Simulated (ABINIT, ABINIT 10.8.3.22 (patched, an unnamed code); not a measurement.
**How the form of the self-energy moves the gap of InP (F-43m)**

Aim: compare treatments of exchange, screening and correlation for the gap of InP (F-43m).

Program: ABINIT 10.8.3.22 (patched build). Level of theory: PBE and many-body steps on it, plane waves. Results are calculated unless marked as measured.

The database entry behind the starting cell differs from later determinations by our own check (0.1 to 0.3 % short, probably kX units), so it need not match the best structure at ambient conditions.

**1. Starting point**

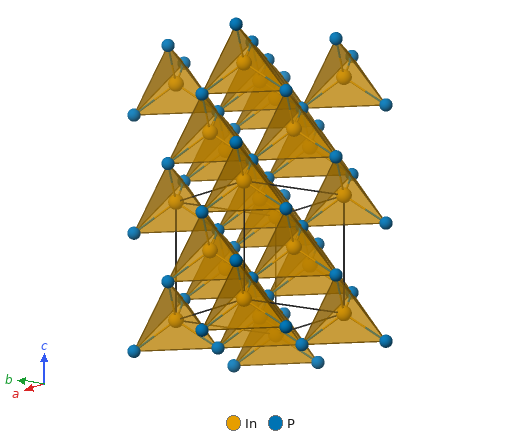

Start, viewed from a free direction; indium orange, phosphorus blue. 1×1×2 cells are drawn. This picture shows the conventional cell, with its axes. Some periodic images of atoms are drawn too.

As a file:

```cif
data_structure
_symmetry_space_group_name_H-M 'F-43m'
_symmetry_Int_Tables_number 216
_cell_length_a 5.8610
_cell_length_b 5.8610
_cell_length_c 5.8610
_cell_angle_alpha 90.000
_cell_angle_beta 90.000
_cell_angle_gamma 90.000
_cell_volume 201.33
loop_
_atom_site_label
_atom_site_type_symbol
_atom_site_symmetry_multiplicity
_atom_site_Wyckoff_symbol
_atom_site_fract_x
_atom_site_fract_y
_atom_site_fract_z
_atom_site_occupancy
In1 In 4 a 0.00000 0.00000 0.00000 1
P1 P 4 d 0.25000 0.25000 0.75000 1
```

The cell and positions come from the Crystallography Open Database and are kept as given unless a step says otherwise.

**2. Empty states on the mesh, 4×4×4 mesh, 98 bands**

This step: ABINIT 10.8.3.22 (patched build); DFT, PBE, plane waves, norm-conserving pseudopotentials.

The sums over transitions need many empty states on a uniform mesh; this step solves for them.

The input, run.abi:

```
acell 3*1.0 Angstrom
rprim 
  0.000000000000 2.930500000000 2.930500000000
  2.930500000000 -0.000000000000 2.930500000000
  2.930500000000 2.930500000000 0.000000000000
ntypat 2
znucl 49 15
natom 2
typat 1 2
xred 
  0.000000000000 0.000000000000 0.000000000000
  0.250000000000 0.250000000000 0.250000000000
pp_dirpath "pseudos"
pseudos "In.upf, P.upf"
ecut 31
ngkpt 4 4 4
nshiftk 1
shiftk 0 0 0
kptopt 1
chksymbreak 0
iscf -2
irdden 1
istwfk *1
nband 98
nbdbuf 8
tolwfr 1e-09
nstep 60
prtvol 0
indata_prefix "in"
outdata_prefix "out"
tmpdata_prefix "tmp"
```

Started as:

```console
abinit run.abi > log
```

Numbers of over 12 decimals in the logs are rounded to 6 here.

What it wrote:

```text
.Version 10.8.3.22 of ABINIT. v10.8.2 released Aug 2026.

 Symmetries : space group F-4 3 m (#216); Bravais cF (face-center cubic)
[... echo of the input left out ...]
== DATASET  1 ==================================================================
-   mpi_nproc: 1, omp_nthreads: -1 (-1 if OMP is not activated)

--- !DatasetInfo
iteration_state: {dtset: 1, }
dimensions: {natom: 2, nkpt: 8, mband: 98, nsppol: 1, nspinor: 1, nspden: 1, mpw: 2826, }
cutoff_energies: {ecut:  31.0, pawecutdg:  -1.0, }
[...]
2.73536    2.73536    2.74328    2.75533    2.75533    2.75533    2.81355    2.81355
   2.83581    2.83581    2.83581    2.98832    2.98898    2.98964    2.99969    3.00005
   3.00195    3.00427
 prteigrs : prtvol=0 or 1, do not print more k-points.

== END DATASET(S) ==============================================================
================================================================================

 -outvars: echo values of variables after computation  --------
            nband          98
             nkpt           8
          spgroup         216
 [... the other variables as echoed above ...]

 Calculation completed.
```

Elapsed: 58 s, on 1 MPI rank of Intel Xeon Platinum 8375C at 2.90GHz (Ice Lake), shared host; peak memory 0.09 GiB.

This step gave:

```yaml
gap: 0.7094 eV
k_of_the_valence_top: 0, 0, 0
k_of_the_conduction_bottom: 0, 0, 0
least_direct_gap: 0.7094 eV
k_points_computed: 8
lowest_point_of_the_top_converged_band_above_the_valence_top: 68.9618 eV
```

On this mesh the gap is 0.709 eV.

The density comes from a self-consistent run that is not shown.

**3. Screening, 4×4×4 mesh, 42 bands, screening to 114.3 eV**

The RPA dielectric matrix is built and inverted for each q.

This step: RPA screening on PBE, plane waves, norm-conserving pseudopotentials.

run.abi, as its differences from that of step 2:

```diff
@@ -20,10 +20,11 @@
 chksymbreak 0
-iscf -2
-irdden 1
 istwfk *1
-nband 98
-nbdbuf 8
-tolwfr 1e-09
-nstep 60
-prtvol 0
+occopt 1
+irdwfk 1
+optdriver 3
+nband 42
+ecuteps 4.2
+inclvkb 2
+awtr 1
+symchi 1
 indata_prefix "in"
```

Started as:

```console
abinit run.abi > log
```

What it wrote:

```text
.Version 10.8.3.22 of ABINIT. v10.8.2 released Aug 2026.

 Symmetries : space group F-4 3 m (#216); Bravais cF (face-center cubic)
[... echo of the input left out ...]
== DATASET  1 ==================================================================
-   mpi_nproc: 1, omp_nthreads: -1 (-1 if OMP is not activated)

--- !DatasetInfo
iteration_state: {dtset: 1, }
dimensions: {natom: 2, nkpt: 8, mband: 42, nsppol: 1, nspinor: 1, nspden: 1, mpw: 2826, }
cutoff_energies: {ecut:  31.0, pawecutdg:  -1.0, }
electrons: {nelect:   1.80000000E+01, charge:   0.00000000E+00, occopt:   1.00000000E+00, tsmear:   1.00000000E-02, }

 SCREENING: Calculation of the susceptibility and dielectric matrices

 Based on a program developped by R.W. Godby, V. Olevano, G. Onida, and L. Reining.
 Incorporated in ABINIT by V. Olevano, G.-M. Rignanese, and M. Torrent.
.Using double precision arithmetic ; gwpc =  8

[... cell and pseudopotentials left out ...]
--------------------------------------------------------------------------------

 ==== K-mesh for the wavefunctions ====
 Number of points in the irreducible wedge :     8
[... list of points left out ...]
 Together with 24 symmetry operations and time-reversal symmetry
 yields    64 points in the full Brillouin Zone.

 ==== Q-mesh for the screening function ====
 Number of points in the irreducible wedge :     8
[... list of points left out ...]
 Together with 24 symmetry operations and time-reversal symmetry
 yields    64 points in the full Brillouin Zone.

 setmesh: FFT mesh size selected  =    27x   27x   27
          total number of points  =        19683

 vcoul_init : cutoff-mode = AUXILIARY_FUNCTION
 q-points for optical limit:   1
     1)      0.000010    0.000020    0.000030

- screening: taking advantage of time-reversal symmetry
- Maximum band index for partially occupied states nbvw = 9
- Remaining bands to be divided among processors   nbcw = 33
- Number of bands treated by each node ~33

 Number of electrons calculated from density =   18.0000; Expected =   18.0000
 average of density, n =  0.052993
 r_s =    1.6516
 omega_plasma =   22.2058 [eV]

 calculating chi0 at frequencies [eV] :
  1    0.000000E+00    0.000000E+00
  2    0.000000E+00    2.220578E+01

--------------------------------------------------------------------------------
  q-point number  1        q = ( 0.000000, 0.000000, 0.000000) [r.l.u.]
--------------------------------------------------------------------------------
[... chi0 elements left out ...]
 For q-point:  0.000010 0.000020 0.000030
  dielectric constant =  42.9793
  dielectric constant without local fields =  45.5240

  Average fulfillment of the sum rule on Im[epsilon] for q-point    1 :     46.16  [%]
[... wings left out ...]
  q-point number  2        q = ( 0.250000, 0.000000, 0.000000) [r.l.u.]
--------------------------------------------------------------------------------
[... chi0 elements left out ...]
  Average fulfillment of the sum rule on Im[epsilon] for q-point    2 :     67.30  [%]

 [... 6 further q-points ...]
```

Elapsed: 16 s, on 1 MPI rank; peak memory 0.18 GiB.

Numbers from this step:

- ε∞ with local fields, on this mesh, along the program's q direction: 42.98
- the same without local fields: 45.52
- plasma frequency: 22.21 eV
- plane waves in the screening matrix: 137

Local fields lower ε∞ by 6 %. On a Γ-centred mesh this coarse the value itself is usually too large, while a short band sum pulls it down.

**4. G0W0, Godby-Needs plasmon pole**

The self-energy is evaluated for the states that the input lists, and the levels follow from it, in one-shot runs by the linearised quasiparticle equation.

This step: G0W0 on PBE, plane waves, norm-conserving pseudopotentials.

run.abi, as its differences from that of step 3:

```diff
@@ -23,8 +23,15 @@
 irdwfk 1
-optdriver 3
+optdriver 4
 nband 42
+gwcalctyp 0
+ecutsigx 31
+symsigma 1
+nkptgw 1
+kptgw 
+  0.0000000000 0.0000000000 0.0000000000
+bdgw 
+  7 13
 ecuteps 4.2
-inclvkb 2
-awtr 1
-symchi 1
+irdscr 1
+ppmodel 1
 indata_prefix "in"
```

Started as:

```console
abinit run.abi > log
```

What it wrote:

```text
.Version 10.8.3.22 of ABINIT. v10.8.2 released Aug 2026.

 Symmetries : space group F-4 3 m (#216); Bravais cF (face-center cubic)
[... echo of the input left out ...]
== DATASET  1 ==================================================================
-   mpi_nproc: 1, omp_nthreads: -1 (-1 if OMP is not activated)

--- !DatasetInfo
iteration_state: {dtset: 1, }
dimensions: {natom: 2, nkpt: 8, mband: 42, nsppol: 1, nspinor: 1, nspden: 1, mpw: 2826, }
cutoff_energies: {ecut:  31.0, pawecutdg:  -1.0, }
electrons: {nelect:   1.80000000E+01, charge:   0.00000000E+00, occopt:   1.00000000E+00, tsmear:   1.00000000E-02, }

 SIGMA: Calculation of the GW corrections

 Based on a program developped by R.W. Godby, V. Olevano, G. Onida, and L. Reining.
 Incorporated in ABINIT by V. Olevano, G.-M. Rignanese, and M. Torrent.
.Using double precision arithmetic ; gwpc =  8

[... cell and pseudopotentials left out ...]
--------------------------------------------------------------------------------

 ==== K-mesh for the wavefunctions ====
 Number of points in the irreducible wedge :     8
[... list of points left out ...]
 Together with 24 symmetry operations and time-reversal symmetry
 yields    64 points in the full Brillouin Zone.

 ==== Q-mesh for screening function ====
 Number of points in the irreducible wedge :     8
[... list of points left out ...]
 Together with 24 symmetry operations and time-reversal symmetry
 yields    64 points in the full Brillouin Zone.

 vcoul_init : cutoff-mode = AUXILIARY_FUNCTION
 q-points for optical limit:   1
     1)      0.000010    0.000020    0.000030
 setmesh: FFT mesh size selected  =    40x   40x   40
          total number of points  =        64000

 Number of electrons calculated from density =   18.0000; Expected =   18.0000
 average of density, n =  0.052993
 r_s =    1.6516
 omega_plasma =   22.2058 [eV]

 === KS Band Gaps ===
  >>>> For spin  1
   Minimum direct gap =   0.7094 [eV], located at k-point      :   0.0000  0.0000  0.0000
   Fundamental gap    =   0.7094 [eV], Top of valence bands at :   0.0000  0.0000  0.0000
                                       Bottom of conduction at :   0.0000  0.0000  0.0000
 SIGMA fundamental parameters:
 PLASMON POLE MODEL  1
 number of plane-waves for SigmaX                 2741
 number of plane-waves for SigmaC and W            137
 number of plane-waves for wavefunctions          2741
 number of bands                                    42
 number of independent spin polarizations            1
 number of spinorial components                      1
 number of k-points in IBZ                           8
 number of q-points in IBZ                           8
 number of symmetry operations                      24
 number of k-points in BZ                           64
 number of q-points in BZ                           64
 number of frequencies for dSigma/dE                 9
 frequency step for dSigma/dE [eV]                0.25
 number of omega for Sigma on real axis              0
 max omega for Sigma on real axis  [eV]           0.00
 zcut for avoiding poles [eV]                     0.10

 EPSILON^-1 parameters (SCR file):
 dimension of the eps^-1 matrix on file            137
 dimension of the eps^-1 matrix used               137
 number of plane-waves for wavefunctions          2741
 number of bands                                    42
 number of q-points in IBZ                           8
 number of frequencies                               2
 number of real frequencies                          1
 number of imag frequencies                          1

 matrix elements of self-energy operator (all in [eV])

 Perturbative Calculation

--- !SelfEnergy_ee
iteration_state: {dtset: 1, }
kpoint     : [   0.000,    0.000,    0.000, ]
spin       : 1
KS_gap     :    0.709
QP_gap     :    1.021
Delta_QP_KS:    0.312
data: !SigmaeeData |
     Band     E0 <VxcDFT>   SigX SigC(E0)      Z dSigC/dE  Sig(E)    E-E0       E
        7   4.474 -12.528 -14.199   1.736   0.773  -0.293 -12.478   0.050   4.524
        8   4.474 -12.528 -14.199   1.736   0.773  -0.293 -12.478   0.050   4.524
        9   4.474 -12.528 -14.199   1.736   0.773  -0.293 -12.478   0.050   4.524
       10   5.183 -11.291  -7.493  -3.337   0.787  -0.271 -10.929   0.362   5.545
       11   8.562 -10.216  -6.368  -3.571   0.792  -0.263  -9.996   0.219   8.781
       12   8.562 -10.216  -6.368  -3.571   0.792  -0.263  -9.996   0.219   8.781
       13   8.562 -10.216  -6.368  -3.571   0.792  -0.263  -9.996   0.219   8.781

== END DATASET(S) ==============================================================
================================================================================

 -outvars: echo values of variables after computation  --------
           etotal      0.0000000000E+00
            nband          42
             nkpt           8
          spgroup         216
 [... the other variables as echoed above ...]

 Calculation completed.
```

Elapsed: 4.4 s, on 1 MPI rank; peak memory 0.19 GiB.

This step gave:

| Quantity | Value |
| --- | --- |
| G0W0 gap on the points computed | 1.021 eV |
| starting gap on the mesh | 0.7094 eV |
| k of the valence top | 0, 0, 0 |
| k of the conduction bottom | 0, 0, 0 |
| Z at the valence top | 0.773 |
| Z at the conduction bottom | 0.787 |
| least direct G0W0 gap on the computed points | 1.021 eV |

The gap on the mesh goes from 0.71 eV to 1.02 eV, a correction of +0.31 eV.

**5. G0W0, Engel-Farid plasmon pole**

run.abi, as its differences from that of step 4:

```diff
@@ -35,3 +35,3 @@
 irdscr 1
-ppmodel 1
+ppmodel 4
 indata_prefix "in"
```

Started as:

```console
abinit run.abi > log
```

What it wrote:

```text
.Version 10.8.3.22 of ABINIT. v10.8.2 released Aug 2026.

 Symmetries : space group F-4 3 m (#216); Bravais cF (face-center cubic)
[... echo of the input left out ...]
== DATASET  1 ==================================================================
-   mpi_nproc: 1, omp_nthreads: -1 (-1 if OMP is not activated)

--- !DatasetInfo
iteration_state: {dtset: 1, }
dimensions: {natom: 2, nkpt: 8, mband: 42, nsppol: 1, nspinor: 1, nspden: 1, mpw: 2826, }
cutoff_energies: {ecut:  31.0, pawecutdg:  -1.0, }
electrons: {nelect:   1.80000000E+01, charge:   0.00000000E+00, occopt:   1.00000000E+00, tsmear:   1.00000000E-02, }

 SIGMA: Calculation of the GW corrections

 Based on a program developped by R.W. Godby, V. Olevano, G. Onida, and L. Reining.
 Incorporated in ABINIT by V. Olevano, G.-M. Rignanese, and M. Torrent.
.Using double precision arithmetic ; gwpc =  8

[... cell and pseudopotentials left out ...]
--------------------------------------------------------------------------------

 ==== K-mesh for the wavefunctions ====
 Number of points in the irreducible wedge :     8
[... list of points left out ...]
 Together with 24 symmetry operations and time-reversal symmetry
 yields    64 points in the full Brillouin Zone.

 ==== Q-mesh for screening function ====
 Number of points in the irreducible wedge :     8
[... list of points left out ...]
 Together with 24 symmetry operations and time-reversal symmetry
 yields    64 points in the full Brillouin Zone.

 vcoul_init : cutoff-mode = AUXILIARY_FUNCTION
 q-points for optical limit:   1
     1)      0.000010    0.000020    0.000030
 setmesh: FFT mesh size selected  =    40x   40x   40
          total number of points  =        64000

 Number of electrons calculated from density =   18.0000; Expected =   18.0000
[...]
number of q-points in BZ                           64
 number of frequencies for dSigma/dE                 9
 frequency step for dSigma/dE [eV]                0.25
 number of omega for Sigma on real axis              0
 max omega for Sigma on real axis  [eV]           0.00
 zcut for avoiding poles [eV]                     0.10

 EPSILON^-1 parameters (SCR file):
 dimension of the eps^-1 matrix on file            137
 dimension of the eps^-1 matrix used               137
 number of plane-waves for wavefunctions          2741
 number of bands                                    42
 number of q-points in IBZ                           8
 number of frequencies                               2
 number of real frequencies                          1
 number of imag frequencies                          1

 matrix elements of self-energy operator (all in [eV])

 Perturbative Calculation

--- !SelfEnergy_ee
iteration_state: {dtset: 1, }
kpoint     : [   0.000,    0.000,    0.000, ]
spin       : 1
KS_gap     :    0.709
QP_gap     :    0.964
Delta_QP_KS:    0.255
data: !SigmaeeData |
     Band     E0 <VxcDFT>   SigX SigC(E0)      Z dSigC/dE  Sig(E)    E-E0       E
        7   4.474 -12.528 -14.199   1.609   0.785  -0.275 -12.577  -0.048   4.425
        8   4.474 -12.528 -14.199   1.609   0.785  -0.275 -12.577  -0.048   4.425
        9   4.474 -12.528 -14.199   1.609   0.785  -0.275 -12.577  -0.048   4.425
       10   5.183 -11.291  -7.493  -3.539   0.799  -0.251 -11.084   0.206   5.389
       11   8.562 -10.216  -6.368  -3.615   0.803  -0.245 -10.029   0.187   8.748
       12   8.562 -10.216  -6.368  -3.615   0.803  -0.245 -10.029   0.187   8.748
       13   8.562 -10.216  -6.368  -3.615   0.803  -0.245 -10.029   0.187   8.748

== END DATASET(S) ==============================================================
================================================================================

 -outvars: echo values of variables after computation  --------
           etotal      0.0000000000E+00
            nband          42
             nkpt           8
          spgroup         216
 [... the other variables as echoed above ...]

 Calculation completed.
```

The job ended after 3.5 s (1 MPI rank; peak memory 0.19 GiB).

Numbers from this step:

```yaml
g0w0_gap_on_the_points_computed: 0.9640 eV
starting_gap_on_the_mesh: 0.7094 eV
k_of_the_valence_top: 0, 0, 0
k_of_the_conduction_bottom: 0, 0, 0
z_at_the_valence_top: 0.785
z_at_the_conduction_bottom: 0.799
least_direct_g0w0_gap_on_the_computed_points: 0.9640 eV
```

Against G0W0 in ABINIT (4×4×4 mesh, 42 bands, screening to 114.3 eV, Godby-Needs plasmon pole), the gap moves by −0.057 eV.

**6. G0W0, Hybertsen-Louie plasmon pole**

run.abi, as its differences from that of step 5:

```diff
@@ -35,3 +35,3 @@
 irdscr 1
-ppmodel 4
+ppmodel 2
 indata_prefix "in"
```

Started as:

```console
abinit run.abi > log
```

What it wrote:

```text
.Version 10.8.3.22 of ABINIT. v10.8.2 released Aug 2026.

 Symmetries : space group F-4 3 m (#216); Bravais cF (face-center cubic)
[... echo of the input left out ...]
== DATASET  1 ==================================================================
-   mpi_nproc: 1, omp_nthreads: -1 (-1 if OMP is not activated)

--- !DatasetInfo
iteration_state: {dtset: 1, }
dimensions: {natom: 2, nkpt: 8, mband: 42, nsppol: 1, nspinor: 1, nspden: 1, mpw: 2826, }
cutoff_energies: {ecut:  31.0, pawecutdg:  -1.0, }
[...]
11   8.562 -10.216  -6.368  -3.706   0.837  -0.194 -10.098   0.118   8.680
       12   8.562 -10.216  -6.368  -3.706   0.837  -0.194 -10.098   0.118   8.680
       13   8.562 -10.216  -6.368  -3.706   0.837  -0.194 -10.098   0.118   8.680

== END DATASET(S) ==============================================================
================================================================================

 -outvars: echo values of variables after computation  --------
           etotal      0.0000000000E+00
            nband          42
             nkpt           8
          spgroup         216
 [... the other variables as echoed above ...]

 Calculation completed.
```

Elapsed: 4.9 s, on 1 MPI rank; peak memory 0.19 GiB.

Numbers from this step:

- G0W0 gap on the points computed: 1.025 eV
- starting gap on the mesh: 0.7094 eV
- k of the valence top: 0, 0, 0
- k of the conduction bottom: 0, 0, 0
- least direct G0W0 gap on the computed points: 1.025 eV

Against G0W0 in ABINIT (4×4×4 mesh, 42 bands, screening to 114.3 eV, Godby-Needs plasmon pole), the gap moves by +0.004 eV.

[end of part 1 of 2]

[Paths, hosts, dates, memory and timing lines, banners, echoed tables and standing remarks are left out of the program output.]

[Logs are printed without paths, hosts, clocks, repeated set-up lines and the standing remarks that a program may print on its own settings, such as how far it seeks lower states.]

[Runs of the session that timed out or met a known fault of the program may be left out.]

[Hosts, paths, dates, database ids (printed as entryN), source tags and the programs' standing remarks are cut or masked in the printed files.]

[G0W0 gaps are taken among the corrected bands and points alone; a level outside them can change the order at an edge.]

[Where the unnamed code stands beside ABINIT at settings called matched, ABINIT's density can come from a denser mesh and the files from another edition; pairs whose starting gaps differed by over 0.03 eV were left out, so agreement reads better than it is.]
